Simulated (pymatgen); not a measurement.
# Reading strain from powder lines: CaF₂

CaF₂, orthorhombic, space group Pmc2₁ (No. 26); a = 3.533 Å, b = 4.167 Å and c = 5.978 Å (computed by DFT). Kinematic patterns for Cu Kα₁ radiation (1.5406 Å), computed for this cell and for copies with all axes scaled by −1.0 % and +2.0 %.

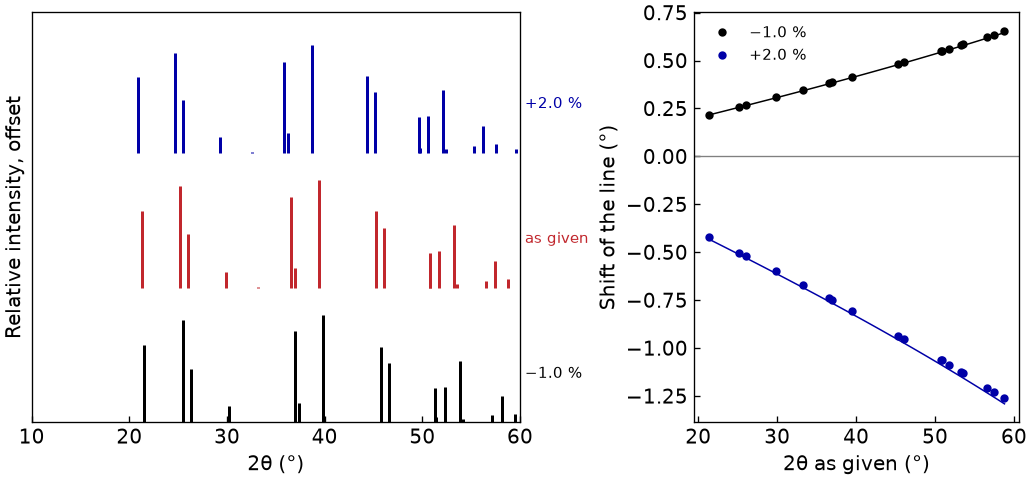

When every axis grows by 2.0 %, (010) at 21.30° moves by −0.42° and (211) at 58.80° by −1.26°. Differentiating Bragg's law gives Δ(2θ) = −2 tan θ · Δd/d (the curves on the right), so the same strain shifts lines at high angles most. That's why lattice constants are best taken from them. This is not the usual form of CaF₂, which has the space group Fm3̄m.

Run times and hardware (pymatgen, X-ray powder pattern, CaF2): 3 runs, 1.3 s each, on 1 thread of Arm Neoverse V2, shared host.
